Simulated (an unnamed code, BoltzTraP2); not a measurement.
**Carriers in CdTe**

Aim: where do the bands of CdTe have their extrema, how heavy are electrons and holes, and what Seebeck coefficient follows?

Main program and level: unnamed code; DFT LDA, scalar-relativistic, plane waves, PAW.

The database entry behind the starting cell differs from later determinations by our own check (an axis about 1.1 % short against later determinations), so it need not match the best structure at ambient conditions.

## (1) Starting point

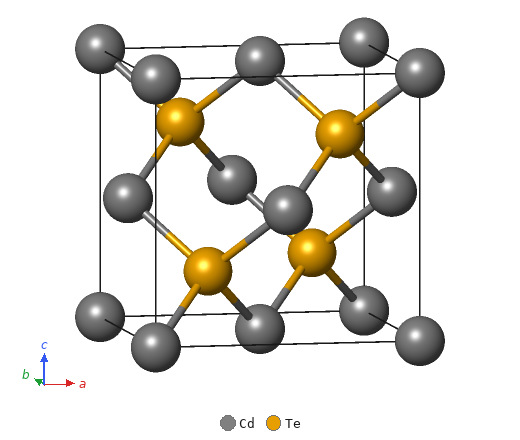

The starting structure, seen slightly off an axis (cadmium grey, tellurium orange). This picture shows the conventional cell, with its axes. Bonds to atoms that aren't drawn are left out. Some periodic images of atoms are drawn too.

## (2) A first look on a coarse mesh

A cheap first run: it tells metal from semiconductor and sets the mesh and the occupations of what follows.

input.yaml

```yaml
crystal:
  lattice:
    - [0.0, 3.205, 3.205]
    - [3.205, 0.0, 3.205]
    - [3.205, 3.205, 0.0]
  atoms:
    - { symbol: Cd, position: [0.0, 0.0, 0.0] }
    - { symbol: Te, position: [0.75, 0.75, 0.75] }
kpoints:
  mp_grid: { grid: [6, 6, 6] }
hamiltonian:
  xc: lda
scf:
  occupations: { method: gaussian, width: 0.05 }
output:
  forces: true
  stress: true
  eigenvalues: true
```

Command:

```sh
$ dft run input.yaml --threads 4 --pin off --max-ram 9216MiB --backend cpu --events-out ev --progress --plain --runs-dir out
```

Numbers of over 12 decimals in the logs are rounded to 6 here.

The program printed:

```text
Engine: dft, x86_64-unknown-linux-gnu
Pseudopotentials: kind: paw
Pseudopotential: Cd, paw, valence charge 20, recommended cutoff 420 eV (normal), Cd.paw
Pseudopotential: Te, paw, valence charge 16, recommended cutoff 420 eV (normal), Te.paw
Functional definition: SPW92
  exchange = slater_x
  correlation = pw_c
Crystal: 2 atoms, lattice volume = 65.844 Å³
Basis set: ecut = 420 eV, 1243 PW (Γ)
Bands: 22, of which v1, the nominal top of the filled ones, is band 18 counted from 1 (17 counted from 0)
Symmetry: 24 space group operations
Space group: F-43m (ITA 216), of the structure as read, at distance tolerance 4.0e-5 Å
k-points: 16 of 216 (time reversal used)
Non-local potential: Cd, projectors of the file, l = 0: 3, l = 1: 2, l = 2: 2, l = 3: 1
Non-local potential: Te, projectors of the file, l = 0: 2, l = 1: 2, l = 2: 2, l = 3: 2
PAW form: soft (Blöchl's): semilocal exchange-correlation on the pseudo side does not see the compensation charge
PAW frozen core: Cd, regenerated for the run's functional, and the local potential with it (the file was generated under x = pbe(κ = 0.804, μ = 0.219515), c = pbe(β = 0.066725))
PAW frozen core: Te, regenerated for the run's functional, and the local potential with it (the file was generated under x = pbe(κ = 0.804, μ = 0.219515), c = pbe(β = 0.066725))
PAW one-centre angular grid: Cd, 590 points (default); XC on 64 Gauss nodes
PAW one-centre angular grid: Te, 590 points (default); XC on 64 Gauss nodes
Initial density: superposition of atomic densities (neutral atoms: chi_scale 0, normalization atom), corrected by the library's trained network
Initial wavefunctions: pseudopotential atomic-orbital guess
Functional: x = slater, c = lda
SCF iter   1: F=—  HF=-14945.811241 eV  |F-HF|=—  |Δ(HF+E_count)|=         —  Δρ=6.51e-3  dr2=2.03e-2  ethr=1.77e-3  ⟨swp⟩=6.1  Hψ=1664  notcnv=0
preconditioner: auto → none  [insulator: Δε(μ)=0.571 eV  Ē_g=11.383 eV  σ=0.050 eV  W_gap=1.00  n_scr=14 (ndim 8)  ℏωp=19.4 eV  f_vac=0.179  D(μ)=0.00/eV (n_scr^D=0)  ε∞_Penn≈3.9]
SCF iter   2: F=—  HF=-14945.804305 eV  |F-HF|=—  |Δ(HF+E_count)|=   6.94e-3  Δρ=2.11e-3  dr2=1.29e-3  ethr=5.65e-5  ⟨swp⟩=3.0  Hψ=832  notcnv=0
SCF iter   3: F=—  HF=-14945.804201 eV  |F-HF|=—  |Δ(HF+E_count)|=   1.04e-4  Δρ=1.02e-3  dr2=3.05e-4  ethr=3.58e-6  ⟨swp⟩=2.2  Hψ=515  notcnv=0
SCF iter   4: F=—  HF=-14945.804199 eV  |F-HF|=—  |Δ(HF+E_count)|=   1.98e-6  Δρ=2.97e-4  dr2=5.28e-5  ethr=8.48e-7  ⟨swp⟩=2.0  Hψ=480  notcnv=0
SCF iter   5: F=—  HF=-14945.804168 eV  |F-HF|=—  |Δ(HF+E_count)|=   3.10e-5  Δρ=2.07e-5  dr2=2.69e-7  ethr=1.47e-7  ⟨swp⟩=2.0  Hψ=485  notcnv=0
SCF iter   6: F=-14945.804168 eV  HF=-14945.804168 eV  |F-HF|=2.44e-8  |Δ(HF+E_count)|=   6.63e-8  Δρ=8.13e-6  dr2=2.77e-8  ethr=2.78e-10  ⟨swp⟩=6.7  Hψ=1595  notcnv=0
SCF 1 converged in 6 iterations: F = -14945.804168 eV  dr2 = 2.77e-8
  greatest PAW one-centre occupation: 1.000 electrons in one spin orbital (limit 2), on the Cd atom at site 0 (counted from 0), in its partial waves of l = 0
SCF converged after 6 iterations
Free energy (F): -14945.804168 eV
Harris-Foulkes:  -14945.804168 eV  (|F-HF|=2.44e-8)
Internal energy: -14945.804168 eV  (E = F + TS)
E sigma→0 (E₀):  -14945.804168 eV
Fermi energy:    7.927597 eV
--- Per-component energies (eV) ---
  E_band       = -786.058003
  E_kinetic    = 687.586662
  E_local      = -5359.069987  (includes V_loc(G=0)·N_el)
  E_nonlocal   = -263.899385
  E_hartree    = 2700.115890
  E_xc         = -299.544924
  E_vxc        = -326.523605  (∫ρ·V_xc dr)
  E_paw        = -8457.692128  (= ΣΔE_a)
  E_vpaw       = -924.389865  (= ΣTr[D̂ρ^β])
  E_aug_tail   = -0.000224  (compensation charges beyond the density's cutoff)
  E_ewald      = -3954.745301
  E_core_change = 1.445230  (= ΣΔE_core)
  E_smearing   = -0.000000  (= −TS)
  E_closure    = -0.000000  (closes the sum)
  Σ components = -14945.804168   (vs F -14945.804168, Δ=0.00e0)
--- Forces (eV/Å), atoms counted from 1 ---
  atom   1  Cd    -0.00000000     0.00000000     0.00000000
  atom   2  Te     0.00000000    -0.00000000     0.00000000
  max |Σ_I F_I| component: 1.27e-16 eV/Å
--- Stress (GPa, compression-positive) ---
       -0.008736      -0.000000      -0.000000
       -0.000000      -0.008736       0.000000
       -0.000000       0.000000      -0.008736
  P = ⅓ Tr σ = -0.0087 GPa (-0.087 kbar)
--- Band table (eV; the first three rows and the last of 16) ---
  k-point 0: bands = [... 14 lower, -0.4797, 7.6210, 7.6210, 7.6210, 8.2297, 12.1324, 12.1324, 12.1324]
  k-point 1: bands = [... 14 lower, -0.4813, 5.7673, 7.3737, 7.3737, 9.3721, 12.2379, 12.4875, 12.4875]
  k-point 2: bands = [... 14 lower, -0.3923, 3.8366, 6.9642, 6.9642, 9.4105, 12.7809, 12.7809, 13.7839]
  k-point 15: bands = [... 14 lower, 0.0998, 3.1671, 5.2531, 5.3324, 11.2479, 11.2847, 14.2504, 14.5387]
```

Wall time 0.54 s (4 threads of Intel Xeon Platinum 8488C (Sapphire Rapids), shared host); peak memory 0.39 GiB.

Numbers from this step:

| Property | Result |
| --- | --- |
| free energy | -14945.8042 eV |
| pressure | -0.008736 GPa |
| energy per atom | -7472.9021 eV |
| volume per atom | 32.92 Å³ |
| VBM k | 0, 0, 0 |
| CBM k | 0, 0, 0 |
| gap on the ground-state mesh | 0.6087 eV |
| direct gap on the ground-state mesh | 0.6087 eV |

The cell starts near rest (0.0 GPa), and the mesh shows a gap of 0.61 eV.

## (3) The cell as tabulated

The cell keeps its given size, so that the results do not carry the functional's error in volume. Symmetry or small forces leave the ions in place.

input.yaml, the sections that differ from step 2:

```yaml
kpoints:
  mp_grid: { grid: [8, 8, 8] }
scf:
  occupations: { method: gaussian, width: 0.02 }
output:
  forces: true
  stress: true
  eigenvalues: true
  populations: true
  write_density: true
  write_potential: true
  elf: true
  volumetric_format: npy
# crystal, hamiltonian: as in step 2
```

The program printed:

```text
[...]
Crystal: 2 atoms, lattice volume = 65.844 Å³
Basis set: ecut = 420 eV, 1243 PW (Γ)
Bands: 22, of which v1, the nominal top of the filled ones, is band 18 counted from 1 (17 counted from 0)
Symmetry: 24 space group operations
[...]
k-points: 29 of 512 (time reversal used)
[...]
SCF iter   1: F=—  HF=-14945.818270 eV  |F-HF|=—  |Δ(HF+E_count)|=         —  Δρ=6.59e-3  dr2=2.14e-2  ethr=1.77e-3  ⟨swp⟩=6.3  Hψ=3048  notcnv=0
[...]
SCF iter   6: F=-14945.810887 eV  HF=-14945.810887 eV  |F-HF|=3.35e-8  |Δ(HF+E_count)|=   8.23e-8  Δρ=9.71e-6  dr2=3.86e-8  ethr=2.78e-10  ⟨swp⟩=10.9  Hψ=4737  notcnv=0
SCF 1 converged in 6 iterations: F = -14945.810887 eV  dr2 = 3.86e-8
[...]
SCF converged after 6 iterations
Free energy (F): -14945.810887 eV
[...]
Internal energy: -14945.810887 eV  (E = F + TS)
E sigma→0 (E₀):  -14945.810887 eV
Fermi energy:    7.923193 eV
[...]
--- Stress (GPa, compression-positive) ---
       -0.028613      -0.000000      -0.000000
       -0.000000      -0.028613       0.000000
       -0.000000       0.000000      -0.028613
  P = ⅓ Tr σ = -0.0286 GPa (-0.286 kbar)
--- Band table (eV; the first three rows and the last of 29) ---
  k-point 0: bands = [... 14 lower, -0.4784, 7.6172, 7.6172, 7.6172, 8.2284, 12.1318, 12.1318, 12.1318]
  k-point 1: bands = [... 14 lower, -0.4796, 6.2999, 7.4679, 7.4679, 9.1662, 12.0974, 12.3545, 12.3545]
  k-point 2: bands = [... 14 lower, -0.4793, 4.7339, 7.1543, 7.1543, 9.4829, 12.7061, 12.7061, 12.8883]
  k-point 28: bands = [... 14 lower, 0.1230, 3.1990, 5.1350, 5.2441, 11.8848, 12.1763, 13.0839, 13.7997]
--- Löwdin populations: 2 sites ---
  site symbol       q [e]
     0     Cd     18.8666
     1     Te     16.9036
  spilling = 0.006385 (of n_electrons = 36.000000)
```

The job ended after 0.98 s (4 threads; peak memory 0.45 GiB; 3.2 s of CPU time).

This step gave:

```
free energy                         : -14945.8109 eV
pressure                            : -0.02861 GPa
energy per atom                     : -7472.9054 eV
gap on the ground-state mesh        : 0.6112 eV
direct gap on the ground-state mesh : 0.6112 eV
```

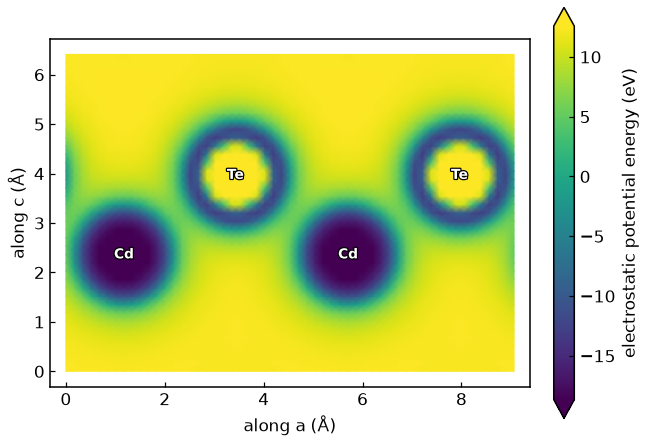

Electrostatic potential energy in the ac plane of a cell with a along [110], b along [-110] and c along [001] of the cube at fractional y = 0.000, with atoms of Cd and Te within 0.2 Å of it. With pseudopotentials it is smooth inside the atoms' cores, unlike the true potential. The map starts off the cell's origin, so that atoms lie inside it.

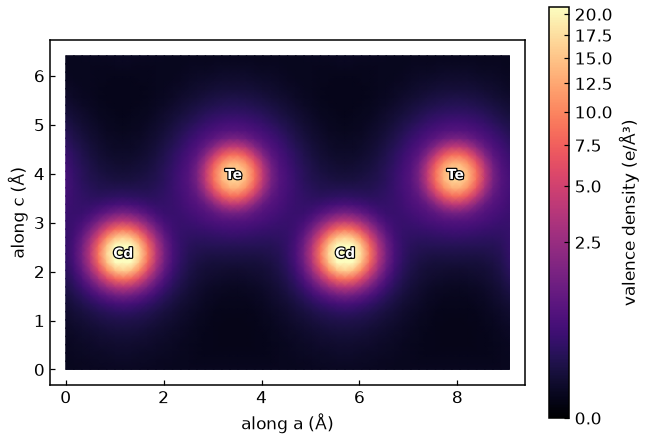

Valence density in the ac plane of a cell with a along [110], b along [-110] and c along [001] of the cube at fractional y = 0.000, with atoms of Cd and Te within 0.2 Å of it. It is the smooth field of the valence electrons, not physical close to the nuclei. The map starts off the cell's origin, so that atoms lie inside it. The colour scale is stretched toward low values.

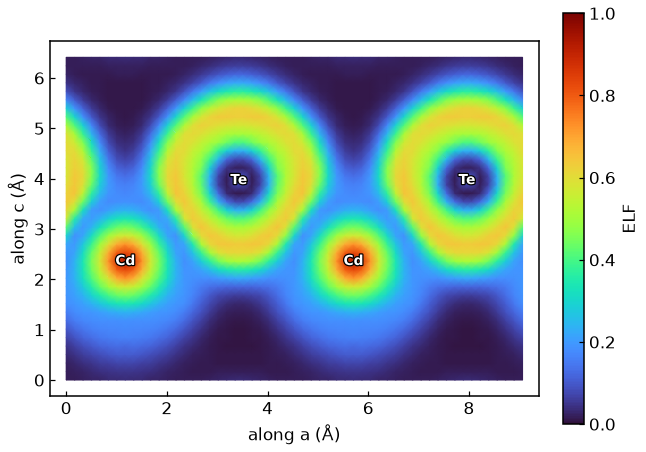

ELF in the ac plane of a cell with a along [110], b along [-110] and c along [001] of the cube at fractional y = 0.000, with atoms of Cd and Te within 0.2 Å of it. It is the smooth field of the valence electrons, not physical close to the nuclei. The map starts off the cell's origin, so that atoms lie inside it.

The run ends at a pressure of -0.03 GPa.

## (4) Bands over the whole zone

A mesh of 18×18×18 points at fixed density shows where the extrema lie and feeds the interpolation.

input.yaml, the sections that differ from step 3:

```yaml
kpoints:
  mp_grid: { grid: [8, 8, 8] }
  band_path:
    path:
      - [[0.0, 0.0, 0.0], [-0.5, -0.5, 0.0], [-0.375, -0.375, 0.25]]
      - [[-0.375, 0.0, 0.375], [0.0, 0.0, 0.0], [0.0, 0.0, 0.5], [-0.5, -0.25, 0.25], [-0.5, -0.5, 0.0]]
    npoints: 8
scf:
  occupations: { method: gaussian, width: 0.01 }
  n_extra_bands: 8
output:
  eigenvalues: true
  boltztrap: { nscf_kmesh: [18, 18, 18] }
checkpoint:
  read: start.run
  write: ck
  compress: false
  write_wavefunctions: false
  write_every: 100000
# crystal, hamiltonian: as in step 3
```

The program printed:

```text
[...]
Crystal: 2 atoms, lattice volume = 65.844 Å³
Basis set: ecut = 420 eV, 1243 PW (Γ)
Bands: 26, of which v1, the nominal top of the filled ones, is band 18 counted from 1 (17 counted from 0)
Symmetry: 24 space group operations
[...]
k-points: 29 of 512 (time reversal used)
[...]
Stability of the state it starts from, as read at its close in the unpolarized treatment: not read negative (Ritz values of 1 − χ₀K, real part plus size of imaginary part, from 1.0 to 1.9, by its mixing steps under the symmetry group of the SCF that read it)
[...]
iter 1 solved again at ethr=9.20e-8 eV; its pass at ethr=3.10e-3 eV (dr2=3.31e-5 eV) is discarded
[...]
SCF iter   2: F=-14945.810887 eV  HF=-14945.810887 eV  |F-HF|=4.05e-9  |Δ(HF+E_count)|=   1.41e-7  Δρ=2.61e-6  dr2=5.36e-9  ethr=1.06e-10  ⟨swp⟩=5.6  Hψ=2671  notcnv=0
SCF 1 converged in 2 iterations: F = -14945.810887 eV  dr2 = 5.36e-9
[...]
NSCF: frozen V_eff on 50 k-points
[...]
SCF converged after 2 iterations
Free energy (F): -14945.810887 eV
[...]
Internal energy: -14945.810887 eV  (E = F + TS)
E sigma→0 (E₀):  -14945.810887 eV
Fermi energy:    7.922928 eV
[...]
--- Band table (eV; the first three rows and the last of 29) ---
  k-point 0: bands = [... 14 lower, -0.4786, 7.6172, 7.6172, 7.6172, 8.2284, 12.1318, 12.1318, 12.1318, ... 4 higher]
  k-point 1: bands = [... 14 lower, -0.4798, 6.2999, 7.4679, 7.4679, 9.1662, 12.0974, 12.3545, 12.3545, ... 4 higher]
  k-point 2: bands = [... 14 lower, -0.4795, 4.7339, 7.1543, 7.1543, 9.4829, 12.7061, 12.7061, 12.8883, ... 4 higher]
  k-point 28: bands = [... 14 lower, 0.1228, 3.1990, 5.1350, 5.2441, 11.8848, 12.1763, 13.0839, 13.7997, ... 4 higher]
```

The job ended after 4.4 s (4 threads; peak memory 0.49 GiB; 17 s of CPU time).

Electronic bands along the path, in eV, zero at the Fermi level of the run; v1 is the highest filled band, c1 the lowest empty one:

```tsv
point	v3	v2	v1	c1	c2	c3	c4
Γ	-0.31	-0.31	-0.31	0.31	4.21	4.21	4.21
X	-4.84	-2.30	-2.30	2.08	2.25	8.48	8.86
U	-4.75	-3.05	-1.96	2.44	4.14	6.97	7.16
jump to K	-4.75	-3.05	-1.96	2.44	4.14	6.97	7.16
Γ	-0.31	-0.31	-0.31	0.31	4.21	4.21	4.21
L	-4.99	-1.14	-1.14	1.37	4.82	4.82	6.56
W	-4.72	-2.79	-2.68	3.96	4.25	5.16	5.88
X	-4.84	-2.30	-2.30	2.08	2.25	8.48	8.86
```

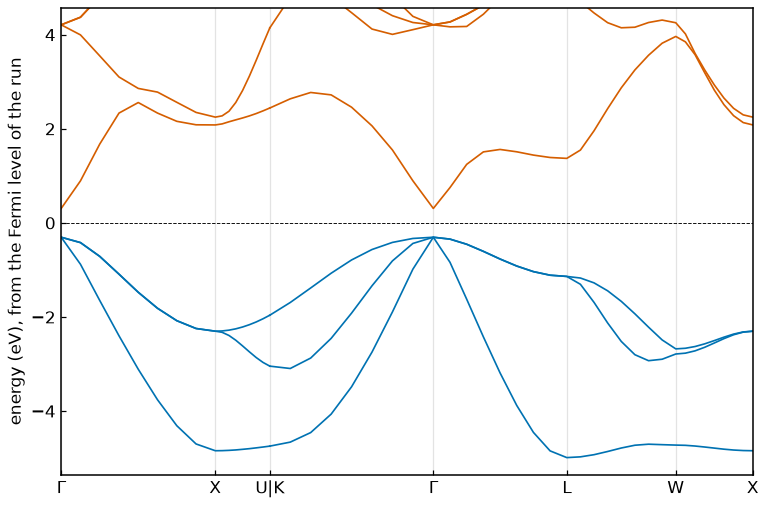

Electronic bands along the path; lines of filled and empty bands in two colours.

The path shows a direct gap of 0.61 eV (valence top at Γ, conduction bottom at Γ).

## (5) Effective masses

Central differences along 13 directions give the curvature at each extremum. Two step lengths are used, which the caption names.

input.yaml, the sections that differ from step 4:

```yaml
kpoints:
  mp_grid: { grid: [8, 8, 8] }
output:
  eigenvalues: true
  eigenstates:
    kpoints:
      - [0.0, 0.0, 0.0]
      - [0.0, 0.004080733, 0.004080733]
      - [0.004080733, 0.0, 0.004080733]
      - [0.004080733, 0.004080733, 0.0]
      - [0.002885514, 0.002885514, 0.005771028]
      - [-0.002885514, 0.002885514, 0.0]
      - [0.002885514, 0.005771028, 0.002885514]
      - [-0.002885514, 0.0, 0.002885514]
      [... 98 more points cut here ...]
# crystal, hamiltonian, scf, checkpoint: as in step 4
```

The program printed:

```text
[...]
Crystal: 2 atoms, lattice volume = 65.844 Å³
Basis set: ecut = 420 eV, 1243 PW (Γ)
Bands: 26, of which v1, the nominal top of the filled ones, is band 18 counted from 1 (17 counted from 0)
Symmetry: 24 space group operations
[...]
k-points: 29 of 512 (time reversal used)
[...]
SCF iter   2: F=-14945.810887 eV  HF=-14945.810887 eV  |F-HF|=4.05e-9  |Δ(HF+E_count)|=   1.41e-7  Δρ=2.61e-6  dr2=5.36e-9  ethr=1.06e-10  ⟨swp⟩=5.6  Hψ=2671  notcnv=0
SCF 1 converged in 2 iterations: F = -14945.810887 eV  dr2 = 5.36e-9
[...]
SCF converged after 2 iterations
Free energy (F): -14945.810887 eV
[...]
Internal energy: -14945.810887 eV  (E = F + TS)
E sigma→0 (E₀):  -14945.810887 eV
Fermi energy:    7.922928 eV
[...]
--- Band table (eV; the first three rows and the last of 29) ---
  k-point 0: bands = [... 14 lower, -0.4786, 7.6172, 7.6172, 7.6172, 8.2284, 12.1318, 12.1318, 12.1318, ... 4 higher]
  k-point 1: bands = [... 14 lower, -0.4798, 6.2999, 7.4679, 7.4679, 9.1662, 12.0974, 12.3545, 12.3545, ... 4 higher]
  k-point 2: bands = [... 14 lower, -0.4795, 4.7339, 7.1543, 7.1543, 9.4829, 12.7061, 12.7061, 12.8883, ... 4 higher]
  k-point 28: bands = [... 14 lower, 0.1228, 3.1990, 5.1350, 5.2441, 11.8848, 12.1763, 13.0839, 13.7997, ... 4 higher]
```

The job ended after 2.5 s (4 threads; peak memory 0.43 GiB; 9 s of CPU time).

This step gave:

| Quantity | Value |
| --- | --- |
| gap | 0.6112 eV |
| least direct gap at the extrema | 0.6112 eV |

Principal masses from central differences at 0.008 and 0.03 1/Å; none where several bands meet, where no mass tensor could be fitted or where the gap at the point is too small for a parabola. Band extrema:

```tsv
band	point	k1	k2	k3	valleys in the zone	degeneracy	E - E_VBM (eV)	direct gap there (eV)	m1 (m_e)	m2 (m_e)	m3 (m_e)	DOS mass of one valley (m_e)	conductivity mass (m_e)	non-parabolicity (1/eV)
conduction	Γ	0	0	0	1	1	0.6112	0.6112	0.0501	0.0501	0.0501	0.0501	0.0501	1.6
valence	Γ	0	0	0	1	3	0	0.6112	-	-	-	-	-	-
```

Cartesian directions of the cell. Directional masses, by row:

```tsv
band	point	branch from the edge	offset from the edge (eV)	m along 100 (m_e)	m along 010 (m_e)	m along 001 (m_e)	m along 110 (m_e)	m along 101 (m_e)	m along 011 (m_e)	m along 111 (m_e)
conduction	Γ	1	0	0.0501	0.0501	0.0501	0.0501	0.0501	0.0501	0.0501
valence	Γ	1	0	0.48	0.48	0.48	2.49	2.49	2.49	1.04
valence	Γ	2	0	0.48	0.48	0.48	0.48	0.48	0.48	1.04
valence	Γ	3	0	0.0507	0.0507	0.0507	0.0468	0.0468	0.0468	0.0456
```

Band alignment, in eV, zero at the valence-band maximum:

```tsv
	energy (eV)
conduction Γ	0.61
valence Γ	0.00
valence Γ	0.00
valence Γ	0.00
```

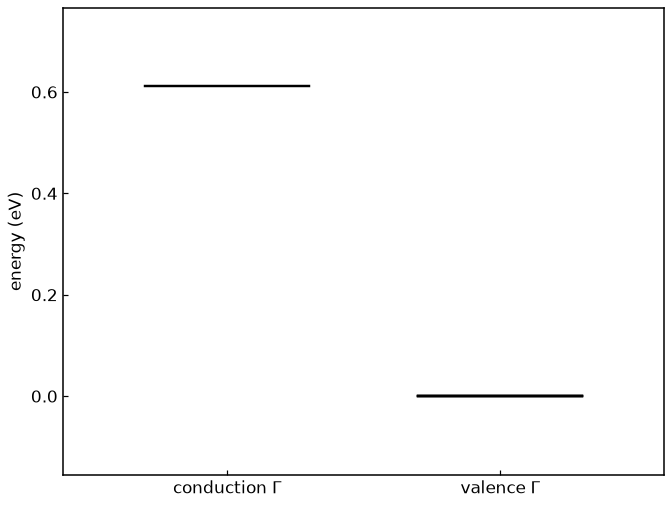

Band alignment.

The refined gap is 0.611 eV, within a few meV of the value on the ground-state mesh. The valence top is threefold here, which spin–orbit coupling would split.

(Part 1 of 2 ends here.)

[Launcher and loader lines and one remark on files are left out of these logs.]

[Logs are printed without paths, hosts, clocks, repeated set-up lines and the standing remarks that a program may print on its own settings, such as how far it seeks lower states.]

[Hosts, paths, dates, database ids (printed as entryN), source tags and the programs' standing remarks are cut or masked in the printed files.]
